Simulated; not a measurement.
## Atomic calculation, with input and output: Cf³⁺

- system: Cf³⁺ (Z = 98, 95 electrons) in the configuration [Rn] 5f9 (high spin).
- method: scalar-relativistic Kohn-Sham, BLYP, spin-polarised, spherical densities, point nucleus (the in-house radial solver)

**Summary**

- outcome: converged
- total energy: −32945.6271 hartree
- kinetic energy: 40020.9463 hartree
- electron–nucleus energy: −84476.3980 hartree
- Hartree energy: 12040.6482 hartree
- exchange–correlation energy: −530.823556 hartree
- radius at density 0.001 e/bohr³: 3.38 bohr
- SCF iterations: 15
- hardware: 1 CPU thread, shared host
- wall time: 0.52 s

**Input**
```
Z 98
configuration [Rn] 5f9 7s0 6d0
relativity scalar-relativistic
functional b88,lyp
spin polarised
nucleus point
c 137.035999084
```

Energies in input and log are in hartree, lengths in bohr.

**The program's output**
```
1s      1   1.0000       -4993.37243728
2s      1   1.0000        -957.80170841
2p      1   3.0000        -775.34029637
3s      1   1.0000        -247.42564749
3p      1   3.0000        -197.58248406
3d      1   5.0000        -158.84872227
4s      1   1.0000         -66.09111894
4p      1   3.0000         -49.87375818
4d      1   5.0000         -35.13108476
4f      1   7.0000         -20.03471136
5s      1   1.0000         -15.92208087
5p      1   3.0000         -10.76922168
5d      1   5.0000          -5.78027485
5f      1   7.0000          -1.24467838
6s      1   1.0000          -3.15063844
6p      1   3.0000          -1.91242214
7s      1   0.0000          -0.89727975
6d      1   0.0000          -0.87356703
1s      2   1.0000       -4993.37250214
2s      2   1.0000        -957.80092653
2p      2   3.0000        -775.33948604
3s      2   1.0000        -247.40098475
3p      2   3.0000        -197.55629228
3d      2   5.0000        -158.82804795
4s      2   1.0000         -66.07515212
4p      2   3.0000         -49.86056627
4d      2   5.0000         -35.11634181
4f      2   7.0000         -20.01111565
5s      2   1.0000         -15.84648267
5p      2   3.0000         -10.67236351
5d      2   5.0000          -5.66784462
5f      2   2.0000          -1.13740068
6s      2   1.0000          -3.05418286
6p      2   3.0000          -1.84411076
7s      2   0.0000          -0.88157655
6d      2   0.0000          -0.84401819
Etot -32945.62712591579
Ekin 40020.94625347618
Encl -84476.39799532646
Eh 12040.648172177931
Exc -530.8235562434335
err 1.695658967373027e-08
it 15
```

**Slater integrals of the outer shells (hartree)**

```
 integral   value
F0(5f,5f)  0.8152
F2(5f,5f)  0.4048
F4(5f,5f)  0.2642
F6(5f,5f)  0.1940
F0(5f,6p)  0.6411
F2(5f,6p)  0.2815
G2(5f,6p)  0.1810
G4(5f,6p)  0.1344
F0(5f,6s)  0.7422
G3(5f,6s)  0.2308
F0(5f,7s)  0.3756
G3(5f,7s)  0.0243
F0(6p,6p)  0.5654
F2(6p,6p)  0.3097
```

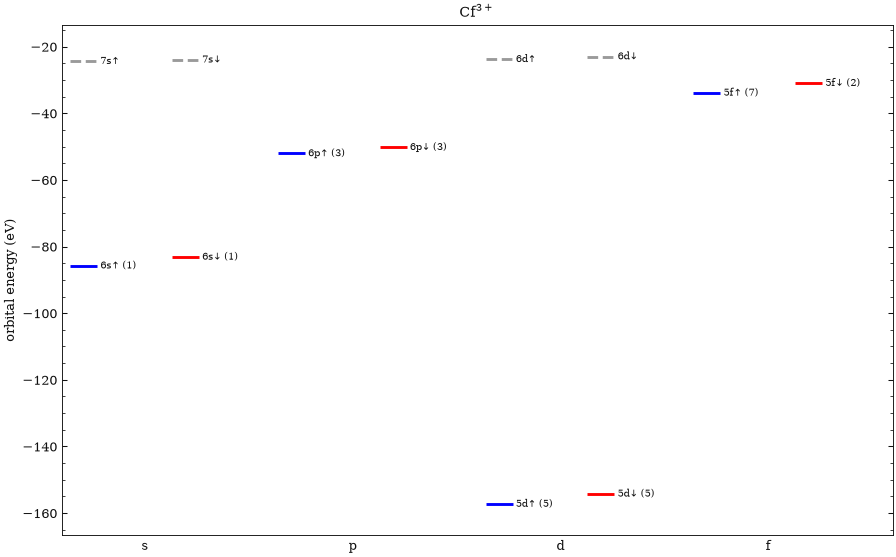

Figure 1. The outer levels are drawn by angular momentum (occupations in brackets, up spins at the left of each column and down spins at the right, empty levels dashed). The highest occupied level is 5f down at −31.0 eV. The highest 4 occupied levels, from the top down, are 5f down (−31.0 eV), 5f up (−33.9 eV), 6p down (−50.2 eV), 6p up (−52.0 eV). The lowest empty level drawn is 7s up at −24.4 eV. The largest exchange splitting (down less up) among the shells drawn in both spins is that of 5d, 3.06 eV.

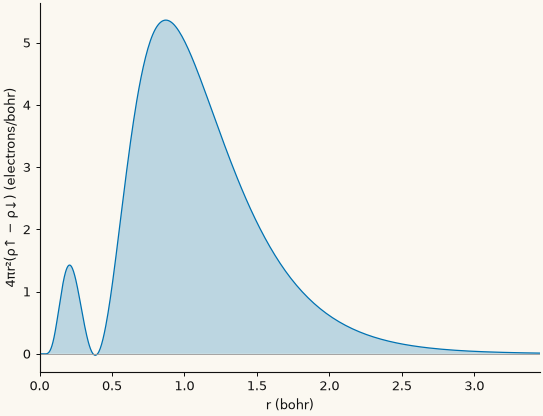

Figure 2. The radial spin density. The curve integrates to 5 unpaired electrons, held by 5f (+5). Its largest value, 5.36 electrons/bohr, lies near r = 0.87 bohr. Regions of the opposite sign are negligible.

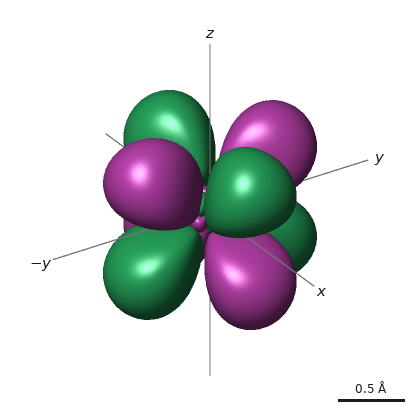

Figure 3. One occupied orbital of down spin is shown. The surface of constant |ψ| that holds about 85 % of the electron is drawn, green where ψ is positive and pink where it is negative. The radial function comes from the spherical calculation and is multiplied by a real spherical harmonic; the overall sign is chosen so that the largest lobe of P(r) is positive; at the scalar-relativistic level it is the large component. It is 5f(z(x²−y²)) of down spin. It has the plane xy and two diagonal planes as nodes and 1 radial node, at r = 0.384 bohr; the inner lobes are mostly hidden by the outer ones. The outermost maximum of P² lies at 0.865 bohr, ⟨r⟩ = 1.14 bohr, 90 % of the charge lies within 1.82 bohr, and the eigenvalue is −31.0 eV, with 2 electrons in the shell for this spin.

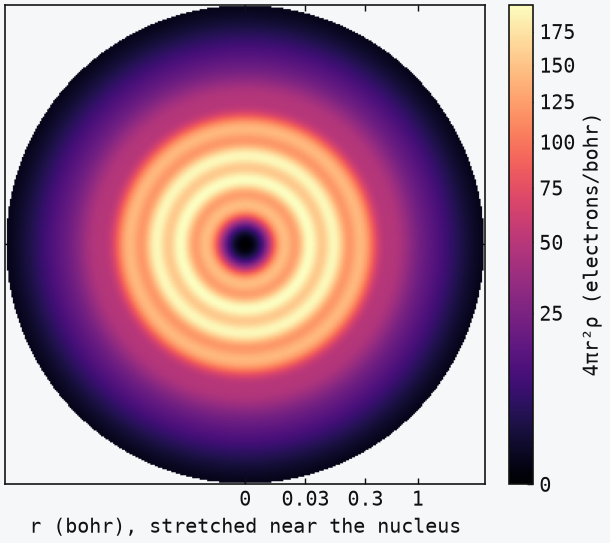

Figure 4. The radial density 4πr²ρ as a disc about the nucleus, with the radius drawn as r to the power 0.3. There are 4 maxima, at r = 0.00745, 0.0384, 0.109 and 0.264 bohr, parted by minima at 0.0156, 0.0678 and 0.190 bohr, inside which lie 1.8, 10.7 and 30.3 electrons. The configuration has 6 principal shells, so not every shell has a maximum of its own.
